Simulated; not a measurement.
## Geometry relaxation, with input and output: MgBr$_{2}$

The run: geometry relaxation of MgBr$_{2}$ (3 atoms in the cell). Method and program: DFT, PBEsol, PAW with the program's default frozen-core files, scalar-relativistic, no spin polarisation.

The structure derives from an entry of the Crystallography Open Database. Its volume is 0.85 times that of the source entry. It belongs to a series of runs on one base structure; here: shape and atoms relaxed at 0.85 of the volume. Figures and captions count atoms from 1; the log counts them from 0 in places.

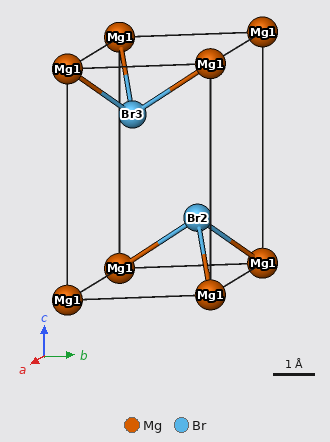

The starting structure (ball-and-stick view of the cell of the calculation, seen slightly off an axis; atoms are numbered from 1 in the order of the input). An atom can appear more than once, as a periodic image. Near neighbours in the periodic cell (some may lie outside the picture): Mg has 6 Br at 2.56 Å; Br has 3 Mg at 2.56 Å.

### The input
```yaml
crystal:
  lattice:
    - [3.6090919837, 0.0, 0.0]
    - [-1.8045459918, 3.1255653424, 0.0]
    - [0.0, 0.0, 5.9298991648]
  atoms:
    - { symbol: Mg, position: [0.0, 0.0, 0.0] }
    - { symbol: Br, position: [0.3333333333, 0.6666666667, 0.25] }
    - { symbol: Br, position: [0.6666666667, 0.3333333333, 0.75] }
kpoints:
  mp_grid: { grid: [9, 9, 5] }
scf:
  occupations: { method: fermi_dirac, width: 0.03 }
hamiltonian:
  xc: pbesol
  pseudopotentials: { kind: paw }
output:
  forces: true
  stress: true
relax:
  f_tol: 0.01
  max_steps: 30
  cell: { stress_tol: 0.1, fix: [volume] }
```

Launched with:
```bash
dft run input.yaml --threads 1 --pin off --max-ram 3072MiB --backend cpu --events-out ev --progress --plain --runs-dir out
```

### What the program printed
```
Engine: dft, x86_64-unknown-linux-gnu
Pseudopotentials: kind: paw
Pseudopotential: Mg, paw, valence charge 10, recommended cutoff 420 eV (normal), Mg.paw
Pseudopotential: Br, paw, valence charge 7, recommended cutoff 420 eV (normal), Br.paw
Functional definition: PBEsol
  exchange = pbesol_x
  correlation = pbesol_c
Crystal: 3 atoms, lattice volume = 66.892 Å³
Basis set: ecut = 420 eV, 1303 PW (Γ), exchange–correlation on 50×50×80 points (8 copies of the dense FFT grid, shifted against one another)
Bands: 16, of which v1, the nominal top of the filled ones, is band 12 counted from 1 (11 counted from 0)
Symmetry: 12 space group operations
Space group: P-3m1 (ITA 164), of the structure as read, at distance tolerance 4.1e-5 Å
k-points: 50 of 405
Non-local potential: Mg, projectors of the file, l = 0: 3, l = 1: 2, l = 2: 1
Non-local potential: Br, projectors of the file, l = 0: 2, l = 1: 2, l = 2: 2
PAW form: soft (Blöchl's): semilocal exchange-correlation on the pseudo side does not see the compensation charge
PAW frozen core: Mg, regenerated for the run's functional, and the local potential with it (the file was generated under x = pbe(κ = 0.804, μ = 0.2195149727645171), c = pbe(β = 0.06672455060314922))
PAW frozen core: Br, regenerated for the run's functional, and the local potential with it (the file was generated under x = pbe(κ = 0.804, μ = 0.2195149727645171), c = pbe(β = 0.06672455060314922))
PAW one-centre angular grid: Mg, 110 points (default); XC on 64 Gauss nodes
PAW one-centre angular grid: Br, 110 points (default); XC on 64 Gauss nodes
Initial density: superposition of atomic densities (neutral atoms: chi_scale 0, normalization atom), corrected by the library's trained network
Initial wavefunctions: pseudopotential atomic-orbital guess
Functional: x = pbesol(κ = 0.804, μ = 0.12345679012345678), c = pbesol(β = 0.046)
SCF iter   1: F=—  HF=-7389.282683 eV  |F-HF|=—  |Δ(HF+E_count)|=         —  Δρ=2.48e-3  dr2=4.42e-3  ethr=1.77e-3  ⟨swp⟩=7.5  Hψ=4637  notcnv=0
preconditioner: auto → Resta (q_TF=auto, 2.300 Å⁻¹)  ε∞=3.1  [insulator: Δε(μ)=4.860 eV  Ē_g=12.434 eV  σ=0.030 eV  W_gap=1.00  n_scr=22 (ndim 8)  ℏωp=18.2 eV  f_vac=0.014  D(μ)=0.00/eV (n_scr^D=0)  ε∞_Penn≈3.1]
SCF iter   2: F=—  HF=-7389.281222 eV  |F-HF|=—  |Δ(HF+E_count)|=   1.46e-3  Δρ=1.33e-3  dr2=1.36e-3  ethr=1.84e-5  ⟨swp⟩=2.0  Hψ=1748  notcnv=0
SCF iter   3: F=—  HF=-7389.281100 eV  |F-HF|=—  |Δ(HF+E_count)|=   1.22e-4  Δρ=2.90e-4  dr2=3.98e-5  ethr=5.65e-6  ⟨swp⟩=2.4  Hψ=1339  notcnv=0
SCF iter   4: F=—  HF=-7389.281126 eV  |F-HF|=—  |Δ(HF+E_count)|=   2.54e-5  Δρ=7.70e-5  dr2=5.46e-6  ethr=1.66e-7  ⟨swp⟩=2.6  Hψ=1356  notcnv=0
SCF iter   5: F=—  HF=-7389.281128 eV  |F-HF|=—  |Δ(HF+E_count)|=   1.94e-6  Δρ=2.56e-5  dr2=5.21e-7  ethr=2.27e-8  ⟨swp⟩=2.0  Hψ=1083  notcnv=0
SCF iter   6: F=-7389.281128 eV  HF=-7389.281128 eV  |F-HF|=2.50e-8  |Δ(HF+E_count)|=   3.05e-7  Δρ=5.51e-6  dr2=2.68e-8  ethr=4.17e-10  ⟨swp⟩=5.1  Hψ=3068  notcnv=0
SCF 1 converged in 6 iterations: F = -7389.281128 eV  dr2 = 2.68e-8
  greatest PAW one-centre occupation: 1.000 electrons in one spin orbital (limit 2), on the Mg atom at site 0 (counted from 0), in its partial waves of l = 0
relax step   1: F+E_penalty+E_count = -7389.28112808 eV  Δ(F+E_penalty+E_count) = +0.000e0 eV  max|allowed force component| = 5.228e-1 eV/Å  Δτ_max = 0.0000 Å  P = +7.696 GPa  Ω = 66.892 Å³  fix = [volume]  reactions: volume +7.696 GPa  (6 SCF iters, dr2 threshold 1.00e-7 eV, accepted)
Initial density: handed on by an earlier stage of this run
Initial wavefunctions: those handed on with the density
iter 1 solved again at ethr=2.19e-5 eV; its pass at ethr=3.10e-3 eV (dr2=5.25e-3 eV) is discarded
SCF iter   1: F=—  HF=-7389.314808 eV  |F-HF|=—  |Δ(HF+E_count)|=         —  Δρ=2.95e-3  dr2=4.68e-3  ethr=2.19e-5  ⟨swp⟩=2.8  Hψ=6431  notcnv=0
preconditioner: auto → Resta (q_TF=auto, 2.300 Å⁻¹)  ε∞=3.2  [insulator: Δε(μ)=4.303 eV  Ē_g=12.205 eV  σ=0.030 eV  W_gap=1.00  n_scr=22 (ndim 8)  ℏωp=18.2 eV  f_vac=0.004  D(μ)=0.00/eV (n_scr^D=0)  ε∞_Penn≈3.2]
SCF iter   2: F=—  HF=-7389.314137 eV  |F-HF|=—  |Δ(HF+E_count)|=   6.71e-4  Δρ=1.68e-3  dr2=1.58e-3  ethr=1.95e-5  ⟨swp⟩=1.1  Hψ=810  notcnv=0
SCF iter   3: F=—  HF=-7389.313912 eV  |F-HF|=—  |Δ(HF+E_count)|=   2.24e-4  Δρ=1.73e-4  dr2=2.60e-5  ethr=6.60e-6  ⟨swp⟩=2.2  Hψ=1218  notcnv=0
SCF iter   4: F=—  HF=-7389.313918 eV  |F-HF|=—  |Δ(HF+E_count)|=   5.52e-6  Δρ=5.76e-5  dr2=1.90e-6  ethr=1.08e-7  ⟨swp⟩=2.5  Hψ=1401  notcnv=0
SCF iter   5: F=-7389.313919 eV  HF=-7389.313919 eV  |F-HF|=2.22e-8  |Δ(HF+E_count)|=   1.44e-6  Δρ=8.11e-6  dr2=3.88e-8  ethr=1.25e-9  ⟨swp⟩=5.1  Hψ=3148  notcnv=0
SCF 2 converged in 5 iterations: F = -7389.313919 eV  dr2 = 3.88e-8
relax step   2: F+E_penalty+E_count = -7389.31391941 eV  Δ(F+E_penalty+E_count) = -3.279e-2 eV  max|allowed force component| = 3.268e-1 eV/Å  Δτ_max = 0.1055 Å  P = +4.910 GPa  Ω = 66.892 Å³  energy of the carried Pulay correction = +8.315e-18 eV  fix = [volume]  reactions: volume +4.910 GPa  (5 SCF iters, dr2 threshold 3.00e-7 eV, accepted)
iter 1 solved again at ethr=3.18e-6 eV; its pass at ethr=3.10e-3 eV (dr2=7.63e-4 eV) is discarded
SCF iter   1: F=—  HF=-7389.325762 eV  |F-HF|=—  |Δ(HF+E_count)|=         —  Δρ=1.07e-3  dr2=8.27e-4  ethr=3.18e-6  ⟨swp⟩=2.7  Hψ=5370  notcnv=0
preconditioner: auto → Resta (q_TF=auto, 2.300 Å⁻¹)  ε∞=3.2  [insulator: Δε(μ)=4.423 eV  Ē_g=12.287 eV  σ=0.030 eV  W_gap=1.00  n_scr=22 (ndim 8)  ℏωp=18.2 eV  f_vac=0.007  D(μ)=0.00/eV (n_scr^D=0)  ε∞_Penn≈3.2]
SCF iter   2: F=—  HF=-7389.325587 eV  |F-HF|=—  |Δ(HF+E_count)|=   1.75e-4  Δρ=6.02e-4  dr2=2.62e-4  ethr=3.18e-6  ⟨swp⟩=1.6  Hψ=938  notcnv=0
SCF iter   3: F=—  HF=-7389.325536 eV  |F-HF|=—  |Δ(HF+E_count)|=   5.09e-5  Δρ=8.28e-5  dr2=5.85e-6  ethr=1.09e-6  ⟨swp⟩=2.3  Hψ=1210  notcnv=0
SCF iter   4: F=—  HF=-7389.325538 eV  |F-HF|=—  |Δ(HF+E_count)|=   1.33e-6  Δρ=2.35e-5  dr2=3.36e-7  ethr=2.44e-8  ⟨swp⟩=2.3  Hψ=1126  notcnv=0
SCF iter   5: F=-7389.325538 eV  HF=-7389.325538 eV  |F-HF|=3.71e-9  |Δ(HF+E_count)|=   2.76e-7  Δρ=3.25e-6  dr2=5.81e-9  ethr=1.25e-9  ⟨swp⟩=5.0  Hψ=2764  notcnv=0
SCF 3 converged in 5 iterations: F = -7389.325538 eV  dr2 = 5.81e-9
relax step   3: F+E_penalty+E_count = -7389.32553794 eV  Δ(F+E_penalty+E_count) = -1.162e-2 eV  max|allowed force component| = 5.267e-3 eV/Å  Δτ_max = 0.0360 Å  P = +5.736 GPa  Ω = 66.892 Å³  energy of the carried Pulay correction = +8.315e-18 eV  fix = [volume]  reactions: volume +5.736 GPa  (5 SCF iters, dr2 threshold 3.00e-7 eV, accepted)
Initial wavefunctions: pseudopotential atomic-orbital guess (no wavefunctions were taken with the density)
iter 1 solved again at ethr=4.56e-6 eV; its pass at ethr=3.10e-3 eV (dr2=1.10e-3 eV) is discarded
SCF iter   1: F=—  HF=-7389.325508 eV  |F-HF|=—  |Δ(HF+E_count)|=         —  Δρ=4.05e-5  dr2=9.01e-8  ethr=4.56e-6  ⟨swp⟩=2.9  Hψ=6470  notcnv=0
eigensolver tolerance schedule: the retry pair's looser diagonalisation over-reported the residual by 12153.24 of it (diagonalisation noise at an unbounded share of the residual, at the tolerance the schedule requests for it); recorded, not acted on — ethr = c·dr2/N_el stays at c = 1.0e-1
preconditioner: auto → Resta (q_TF=auto, 2.300 Å⁻¹)  ε∞=3.2  [insulator: Δε(μ)=4.415 eV  Ē_g=12.290 eV  σ=0.030 eV  W_gap=1.00  n_scr=22 (ndim 8)  ℏωp=18.2 eV  f_vac=0.007  D(μ)=0.00/eV (n_scr^D=0)  ε∞_Penn≈3.2]
SCF iter   2: F=—  HF=-7389.325524 eV  |F-HF|=—  |Δ(HF+E_count)|=   1.54e-5  Δρ=2.06e-5  dr2=2.04e-8  ethr=3.76e-10  ⟨swp⟩=4.1  Hψ=2272  notcnv=0
SCF iter   3: F=—  HF=-7389.325525 eV  |F-HF|=—  |Δ(HF+E_count)|=   7.39e-7  Δρ=8.51e-6  dr2=3.69e-9  ethr=8.52e-11  ⟨swp⟩=2.5  Hψ=1188  notcnv=0
SCF iter   4: F=-7389.325525 eV  HF=-7389.325525 eV  |F-HF|=8.73e-11  |Δ(HF+E_count)|=   1.47e-7  Δρ=3.21e-7  dr2=4.58e-11  ethr=1.00e-12  ⟨swp⟩=4.3  Hψ=3802  notcnv=0
SCF 4 converged in 4 iterations: F = -7389.325525 eV  dr2 = 4.58e-11
relax step   4: F+E_penalty+E_count = -7389.32552468 eV  Δ(F+E_penalty+E_count) = +1.326e-5 eV  max|allowed force component| = 5.273e-3 eV/Å  Δτ_max = 0.0000 Å  P = +5.735 GPa  Ω = 66.892 Å³  fix = [volume]  reactions: volume +5.735 GPa  stress off target by 1.42e-2 GPa on what of the cell is left free  SCF on the basis re-selected at this cell (its energy is not comparable with the rows above)  (4 SCF iters)
```

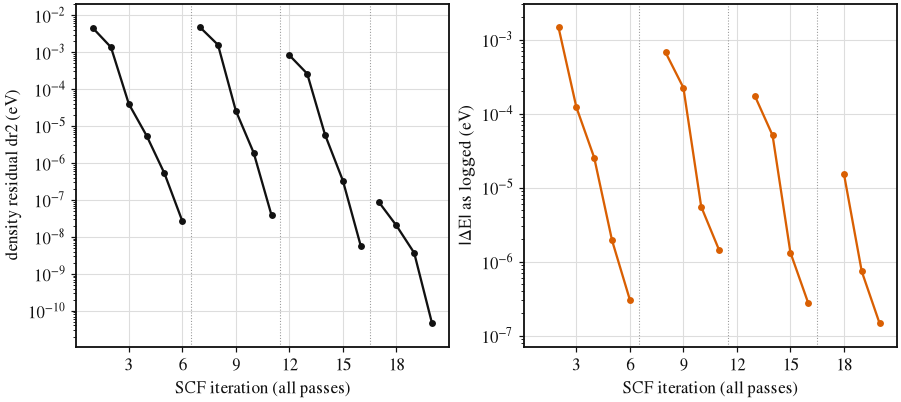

Convergence of the self-consistent field: density residual dr2 and size of the energy change against the SCF iteration. The dotted lines part the SCF passes of the relaxation: geometry steps, rejected trials and re-solves on a re-selected basis. The passes take 6, 5, 5 and 4 iterations.

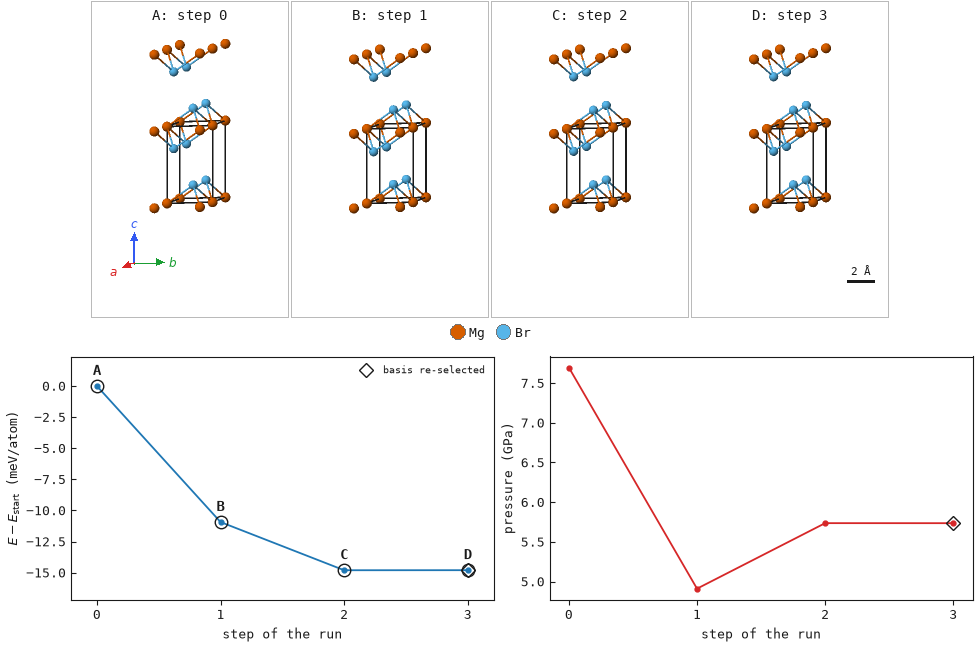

Frames of the relaxation (ball-and-stick view of the cell of the calculation, repeated 2 × 1 × 2, seen slightly off an axis) above the curves, on which the letters mark them (the first geometry is step 0 here and step 1 in the log).

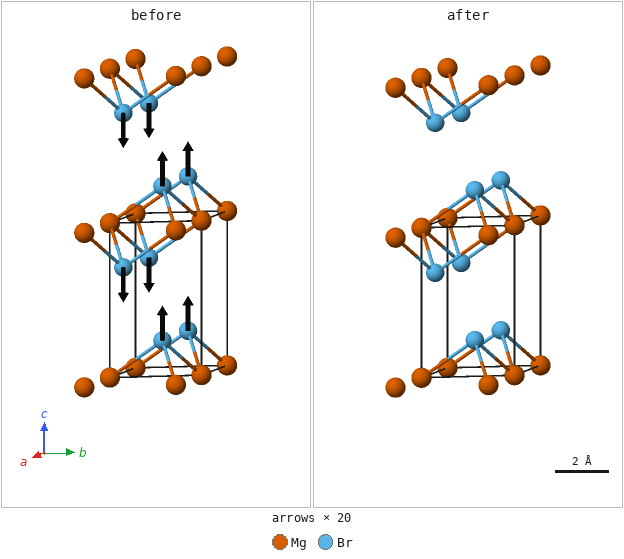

Before (left) and after (right) the relaxation, at one scale (ball-and-stick view of the cell of the calculation, repeated 2 × 1 × 2, seen slightly off an axis). The black arrows give the displacements (without the part carried along by the change of the cell), magnified 20 times. The energy falls by 14.8 meV per atom in 2 geometry steps. Largest force component: 0.52 eV/Å at the start, 0.0053 eV/Å at the end. Pressure: 7.70 GPa at the start and 5.74 GPa at the end. The largest moves relative to the cell, 0.067 Å, are those of Br2 and Br3. Mg stays in place. The drawn cell changes at constant volume: a = b 3.609 → 3.663 Å (+1.5 %), c 5.930 → 5.757 Å (−2.9 %). Among the contacts that change: Mg1–Br2 2.557 → 2.597 Å. The space group stays P-3m1 (No. 164). A last SCF at the same geometry on a re-selected plane-wave basis shifts the energy by +0.0 meV per atom. (Atoms are counted from 1 in the order of the input.)

```
basis re-selected at this cell: Δ(F+E_penalty+E_count) = +1.326e-5 eV, ΔP = -0.000 GPa vs the last step (what re-selecting the basis moved, of the pressure what is left beyond the Pulay correction that the steps carried, after the strain that the cell walked since its last selection, with what the two solves' SCF thresholds leave and, on support functions, any second-order correction that the steps lacked; it is no measure of the basis error at this ecutwfc). This SCF's stress stands 1.42e-2 GPa from its target on what of the cell is left free (relax.cell.stress_tol is 1.00e-1 GPa) and its largest allowed force component is 5.27e-3 eV/Å (relax.f_tol is 1.00e-2 eV/Å): within both
SCF converged after 4 iterations
Free energy (F): -7389.325525 eV
Harris-Foulkes:  -7389.325525 eV  (|F-HF|=8.73e-11)
Internal energy: -7389.325525 eV  (E = F + TS)
E sigma→0 (E₀):  -7389.325525 eV
Fermi energy:    7.096249 eV
--- Per-component energies (eV) ---
  E_band       = -358.812182
  E_kinetic    = 347.580968
  E_local      = -2165.445506  (includes V_loc(G=0)·N_el)
  E_nonlocal   = 237.988822
  E_hartree    = 759.919956
  E_xc         = -554.545829
  E_vxc        = -248.550173  (∫ρ·V_xc dr)
  E_paw        = -4687.065287  (= ΣΔE_a)
  E_vpaw       = -50.226203  (= ΣTr[D̂ρ^β])
  E_aug_tail   = -0.000003  (compensation charges beyond the density's cutoff)
  E_ewald      = -1328.002049
  E_core_change = 0.243403  (= ΣΔE_core)
  E_smearing   = -0.000000  (= −TS)
  E_closure    = -0.000000  (closes the sum)
  Σ components = -7389.325525   (vs F -7389.325525, Δ=0.00e0)
--- Forces (eV/Å), atoms counted from 1 ---
  atom   1  Mg     0.00000000     0.00000000     0.00000000
  atom   2  Br    -0.00000000    -0.00000000    -0.00527252
  atom   3  Br     0.00000000     0.00000000     0.00527252
  max |Σ_I F_I| component: 9.25e-18 eV/Å
--- Stress (GPa, compression-positive) ---
        5.742418      -0.000000      -0.000000
        0.000000       5.742418      -0.000000
       -0.000000      -0.000000       5.721115
  P = ⅓ Tr σ = 5.7353 GPa (57.353 kbar)
--- Relaxed structure (3 steps of the walk, 3 accepted, 1 SCFs on fresh bases) ---
  F+E_penalty+E_count = -7389.32552468 eV   max|allowed force component| = 5.273e-3 eV/Å   (the final SCF, on the basis selected at the relaxed cell)
  cell:  # Å, volume = 66.8919 Å³
    - [3.662960185731779, -2.929840986876584e-11, -2.7177462489366765e-29]
    - [-1.8314800928405162, 3.172216573909335, -2.946525760025997e-18]
    - [-8.936750183507243e-29, -5.590220881411219e-18, 5.756769145038378]
  atoms:
    - { symbol: Mg, position: [2.679476238270471e-34, 1.412093164942682e-35, 1.5602050357723093e-18] }
    - { symbol: Br, position: [0.33333333333333326, 0.6666666666666665, 0.2617218903426969] }
    - { symbol: Br, position: [0.6666666666666666, 0.33333333333333326, 0.7382781096573033] }
```

### Trajectory as extended XYZ (Å, eV, eV/Å), 4 frames, from step=1 to step=4
```
3
Lattice="3.6091 0.0000 0.0000 -1.8045 3.1256 0.0000 0.0000 0.0000 5.9299" Properties=species:S:1:pos:R:3:forces:R:3 step=1 energy=-7389.28113 pressure_GPa=7.70
Mg    0.0000    0.0000    0.0000    0.0000   0.0000   0.0000
Br    0.0000    2.0837    1.4825    0.0000   0.0000   0.5228
Br    1.8045    1.0419    4.4474    0.0000   0.0000  -0.5228
3
Lattice="3.6630 0.0000 0.0000 -1.8315 3.1722 0.0000 0.0000 0.0000 5.7567" Properties=species:S:1:pos:R:3:forces:R:3 step=2 energy=-7389.31392 pressure_GPa=4.91
Mg    0.0000    0.0000    0.0000    0.0000   0.0000   0.0000
Br    0.0000    2.1148    1.5416    0.0000   0.0000  -0.3268
Br    1.8315    1.0574    4.2151    0.0000   0.0000   0.3268
3
Lattice="3.6630 0.0000 0.0000 -1.8315 3.1722 0.0000 0.0000 0.0000 5.7568" Properties=species:S:1:pos:R:3:forces:R:3 step=3 energy=-7389.32554 pressure_GPa=5.74
Mg    0.0000    0.0000    0.0000    0.0000   0.0000   0.0000
Br    0.0000    2.1148    1.5067    0.0000   0.0000  -0.0053
Br    1.8315    1.0574    4.2501    0.0000   0.0000   0.0053
3
Lattice="3.6630 0.0000 0.0000 -1.8315 3.1722 0.0000 0.0000 0.0000 5.7568" Properties=species:S:1:pos:R:3:forces:R:3 step=4 energy=-7389.32553 pressure_GPa=5.74
Mg    0.0000    0.0000    0.0000    0.0000   0.0000   0.0000
Br    0.0000    2.1148    1.5067    0.0000   0.0000  -0.0053
Br    1.8315    1.0574    4.2501    0.0000   0.0000   0.0053
```

### Key numbers

```tsv
quantity	value
outcome	converged
space group (tolerance 0.01 Å)	P-3m1 (164)
electrons treated	24
free energy	−7389.3255 eV
Fermi energy	7.096 eV
pressure	5.74 GPa
final volume	66.89 Å³
largest force (length of the vector) at the end	0.005 eV/Å
final cell	a = 3.663 Å, b = 3.663 Å, c = 5.757 Å, α = 90.00°, β = 90.00°, γ = 120.00°
hardware	1 thread of AMD EPYC (Zen 5), 32 GiB of memory available, shared host
wall time	2.6 s
peak memory	0.41 GiB
```

The cell is under a pressure of 5.7 GPa at this level, so it is not at its equilibrium volume.
